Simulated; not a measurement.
# MgH2 (Pbcn): V_H, q = +1, part 2 of 2

How does the lattice of MgH2 (Pbcn) respond to V_H at charge +1, and which states lie at the filling edge? The model is a cell of 96 host atoms with 1 H taken out.

Plane-wave PAW DFT, r2SCAN; relaxation and single points of a defect supercell at fixed charge in a uniform background.

So far: Starting point; Relaxation, r2SCAN.

## 3. Single point on the relaxed structure

Level of this step: plane-wave PAW DFT, r2SCAN; single point of a charged defect supercell on the structure relaxed with r2SCAN.

The relaxed structure is kept and the sampling changed to a 2×2×2 shifted mesh. This run also reports how far each state near the gap is spread.

The sampling is now a 2×2×2 shifted mesh.

Contents of qp1.point/input.yaml:

```yaml
crystal:
  checkpoint: "../qp1.relax.run"
  host: checkpoint
total_charge: 1
basis:
  ecutwfc: 500
  xc_grid: 2
hamiltonian:
  xc: r2scan
kpoints:
  mp_grid: { grid: [2, 2, 2], shift: [0.5, 0.5, 0.5] }
scf:
  occupations: { method: fermi_dirac, width: 0.01 }
  max_iter: 100
output:
  forces: true
  eigenvalues: true
  charged_corrections:
    epsilon: [4.21, 4.31, 4.31]
    static_epsilon: [11.71, 11.32, 11.39]
    defect_position: [0.636154, 0.445534, 0.540094]
  eigenstates: { localisation: true }
  populations: true
  band_densities: [{ bands: [v1, v1] }, { bands: [c1, c1] }]
  write_density: true
  write_potential: true
  volumetric_format: npy
checkpoint:
  read: "../qp1.relax.run"
  write: "../qp1.point.run"
  compress: false
  write_wavefunctions: false
  write_every: 100000
```

The run is started by

```
$ dft run input.yaml --threads 4 --pin off --max-ram 6594MiB --backend cpu --events-out ev --progress --plain --runs-dir out
```

Numbers of over 12 decimals in the logs are rounded to 6 here.

What it wrote:

```text
[...]
crystal.checkpoint: the structure is that of <dir>, a `relax` run, at its step 4: its result, under r2scan at a charge of 1 e; 95 atoms read, 0 with a starting moment; crystal.structure_sha256 for this input is
[...]
Crystal: 95 atoms, lattice volume = 948.572 Å³
Basis set: ecut = 500 eV, 24133 PW (Γ), exchange–correlation on 144×160×144 points (8 copies of the dense FFT grid, shifted against one another)
Bands: 286, of which v1, the nominal top of the filled ones, is band 191 counted from 1 (190 counted from 0)
Symmetry: 1 space group operations
[...]
k-points: 4 of 8 (time reversal used)
[...]
Stability of the state it starts from, as read at its close in the unpolarized treatment: not read negative (Ritz values of 1 − χ₀K, real part plus size of imaginary part, from 0.95 to 1.2, by its mixing steps under no symmetry)
[...]
SCF iter   5: F=-62678.184958 eV  HF=-62678.184958 eV  |F-HF|=1.57e-8  |Δ(HF+E_count)|=   5.70e-7  Δρ=1.56e-6  dr2=1.46e-8  dr2_τ=7.99e-10  ethr=2.62e-11  ⟨swp⟩=13.8  Hψ=8007  notcnv=0
SCF 1 converged in 5 iterations: F = -62678.184958 eV  dr2 = 1.46e-8
[...]
SCF converged after 5 iterations
Free energy (F): -62678.184958 eV
[...]
Internal energy: -62678.184958 eV  (E = F + TS)
E sigma→0 (E₀):  -62678.184958 eV
Fermi energy:    3.667990 eV
[...]
--- Forces (eV/Å), atoms counted from 1 ---
  atom   1  Mg    -0.00281684    -0.00992728     0.00640744
  atom   2  Mg     0.00709075    -0.00198526    -0.00187703
  [... 30 atoms left out ...]
  atom  33  H      0.01724007     0.01096289    -0.00033236
  [... 15 atoms left out ...]
  atom  49  Mg     0.00486773    -0.01856177     0.00901241
  [... 12 atoms left out ...]
  atom  62  Mg    -0.01295553     0.01719916     0.00394192
  [... 2 atoms left out ...]
  atom  65  H      0.01197165     0.00793811     0.03424010
  [... 3 atoms left out ...]
  atom  69  H      0.02432852     0.01938666    -0.01441020
  [... 10 atoms left out ...]
  atom  80  H      0.00649388     0.00465948    -0.01524807
  [... 2 atoms left out ...]
  atom  83  H     -0.02175739    -0.00894573     0.01204093
  [... 2 atoms left out ...]
  atom  86  Mg     0.00766661     0.00476093     0.01232249
  [... 6 atoms left out ...]
  atom  93  H     -0.00053014    -0.01173799    -0.01760746
  [... 1 atom left out ...]
  atom  95  H     -0.01640509    -0.00668143    -0.02161886
  max |Σ_I F_I| component: 6.66e-4 eV/Å
[...]
F Makov-Payne    = n/a  (the rows are of the electrons' constant alone; dft place-levels tells what screens the charge)
[...]
--- Band table (eV) ---
[...]
[... further k-points left out ...]
--- Löwdin populations: 95 sites ---
  site symbol       q [e]
     0     Mg      8.5192
     1     Mg      8.5198
  [... 30 atoms left out ...]
    32      H      1.7015
  [... 15 atoms left out ...]
    48     Mg      8.5378
  [... 12 atoms left out ...]
    61     Mg      8.5285
  [... 2 atoms left out ...]
    64      H      1.7002
  [... 3 atoms left out ...]
    68      H      1.6946
  [... 10 atoms left out ...]
    79      H      1.6853
  [... 2 atoms left out ...]
    82      H      1.6986
  [... 2 atoms left out ...]
    85     Mg      8.5393
  [... 6 atoms left out ...]
    92      H      1.6966
  [... 1 atom left out ...]
    94      H      1.7008
  spilling = 0.005623 (of n_electrons = 382.000000)
--- Band densities, each state counted as filled ---
  window                                       electrons  max residual (eV)  cut levels
  bands: [v1, v1]                               2.000000             1.7e-9           0
  bands: [c1, c1]                               2.000000             2.9e-4           0
```

Wall time 2.2 min (4 threads of Arm Neoverse V1, shared host); peak memory 4.8 GiB.

Reading the cycles: dr2 is the Hartree energy of the density residual (eV), the measure of convergence; HF is the Harris–Foulkes estimate of the energy, which meets the free energy F at convergence.

Under r2SCAN at a 2×2×2 shifted mesh the largest force component on this structure is 0.03 eV/Å.

States next to the filling edge at the first k-point, on the run's own zero (eigenstates.tsv). The participation number counts the atoms that a state is spread over, of 95; bands count from 0.

```
spin  band  energy (eV)  occupation  participation  largest share on  share
both   185        1.462        2.00           53.7               H79   0.05
both   186        1.490        2.00           41.4               H88   0.04
both   187        1.560        2.00           46.6               H59   0.05
both   188        1.575        2.00           43.1               H82   0.06
both   189        1.667        2.00           46.2               H68   0.05
both   190        1.682        2.00           50.2               H45   0.04
both   191        5.660        0.00           19.4              Mg62   0.12
both   192        6.626        0.00           92.5               H80   0.02
both   193        6.807        0.00           91.4               H53   0.02
both   194        7.009        0.00           90.3               H78   0.02
both   195        7.104        0.00           88.0               H55   0.02
```

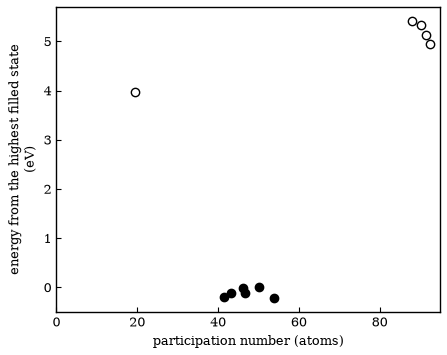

States next to the filling edge at the first k-point: energy against spread. Filled marks are occupied, open marks empty.

Under r2SCAN at the first k-point of a 2×2×2 shifted mesh, the highest filled state is spread over 50 of 95 atoms, and the lowest empty one, 3.98 eV above it, is spread over 19 of 95 atoms.

Valence electrons by atom (Löwdin), nearest atoms first, with the excess over far atoms of the same element, which can also hold differences between inequivalent host sites (the log counts sites from 0):

```
atom  distance from the centre (Å)  electrons  excess
Mg49                          2.24      8.538   0.020
Mg86                          2.24      8.539   0.021
Mg62                          2.25      8.529   0.011
 H80                          2.38      1.685  -0.017
 H65                          2.43      1.700  -0.002
 H69                          2.63      1.695  -0.008
 H93                          2.64      1.697  -0.006
 H95                          2.66      1.701  -0.002
```

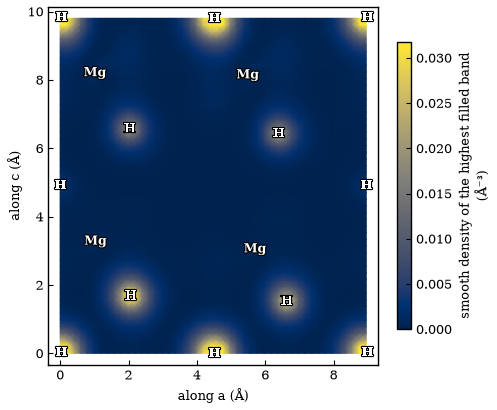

Smooth density of the highest filled band in the ac plane at fractional y = 0.445, through the centre, with atoms of Mg and H within 0.45 Å of it.

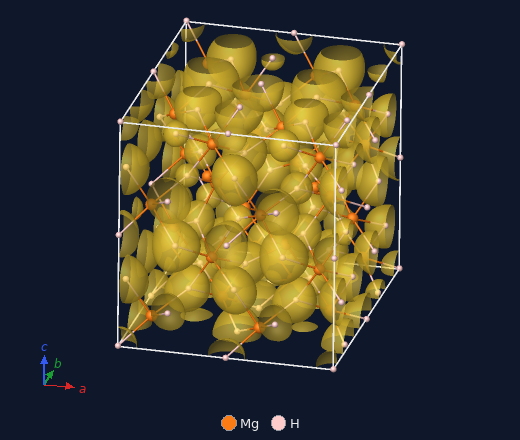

Surface of smooth density of the highest filled band = 0.0028 Å⁻³, which holds about 70 % of the integral of its size. Bonds to atoms that aren't drawn are left out.

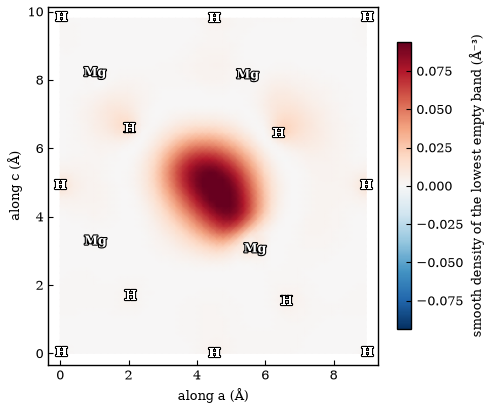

Smooth density of the lowest empty band in the ac plane at fractional y = 0.445, through the centre, with atoms of Mg and H within 0.45 Å of it.

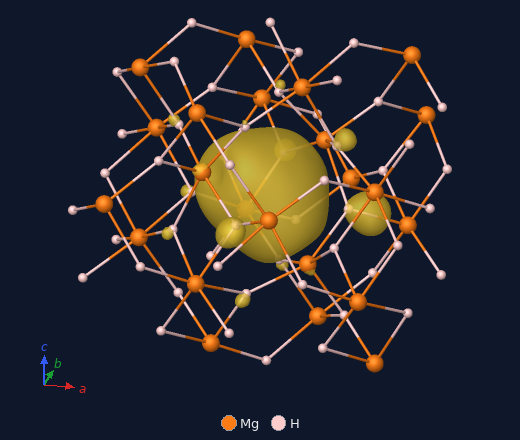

Surface of smooth density of the lowest empty band = 0.016 Å⁻³, which holds about 50 % of the integral of its size. Atoms within 5.5 Å of the centre are drawn.

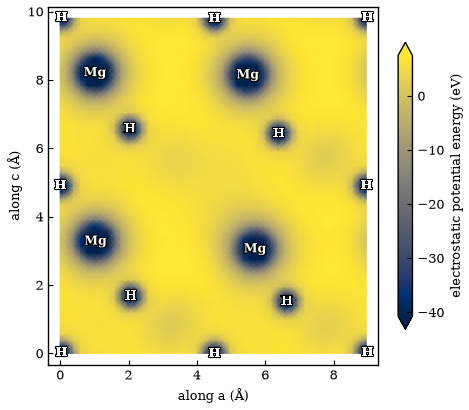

Electrostatic potential energy in the ac plane at fractional y = 0.445, through the centre, with atoms of Mg and H within 0.45 Å of it. With pseudopotentials it is smooth inside the atoms' cores, unlike the true potential.

From the caveats of place-levels on the r2SCAN run of this state at a 2×2×2 shifted mesh, each cut to its opening words:

- charge +1: how wide its charge is, is not read beside other atoms or cores, and a band state would take no correction

## 4. Summary of results

| Item | Value |
| --- | --- |
| charge | +1 |
| total moment | none, the run has no spin polarisation |
| energy gained in the first finished relaxation of this state as set up | 1.22 eV, from the randomly displaced start |
| largest displacement from the ideal sites | 0.34 Å |
| atoms nearest to the centre | Mg 2.24, Mg 2.24, Mg 2.25, H 2.38, H 2.43, H 2.63, H 2.64, H 2.66 Å |
| correction by place-levels, image charge and alignment (r2SCAN) | 0.17 eV |
| highest filled state at the first k-point | spread over 50 of 95 atoms |
| lowest empty state at the first k-point | 3.98 eV above it, spread over 19 of 95 atoms |

At charge +1 the cell relaxes by 1.22 eV from its start (a figure that depends in part on that start) in its first finished relaxation; after the last one (r2SCAN) atoms stand up to 0.34 Å from the ideal sites; at the first k-point the highest filled state is spread over 50 of 95 atoms and the lowest empty one lies 3.98 eV above it. place-levels (r2SCAN) holds charge +1 at 0 μB, and puts (+1/0) at 2.68 eV above the valence top, with a gap of 4.29 eV. The energy fell by 1.225 eV from the randomly displaced start; against the sites as typed, Mg62 ends farthest off, by 0.34 Å. What this leaves open: the images are only 9.0 Å apart; r2SCAN makes the gap too small and tends to spread out bound carriers.

[Logs are printed without paths, hosts, clocks, repeated set-up lines and the standing remarks that a program may print on its own settings, such as how far it seeks lower states.]

[Hosts, paths, dates, database ids (printed as entryN), source tags and the programs' standing remarks are cut or masked in the printed files.]

[A defect's name tells the site on which it was built; relaxed atoms can leave that site.]

[For some hosts the program warned that the k-mesh of the response run may be too coarse for force constants and the static dielectric constant; such warnings are not shown here.]
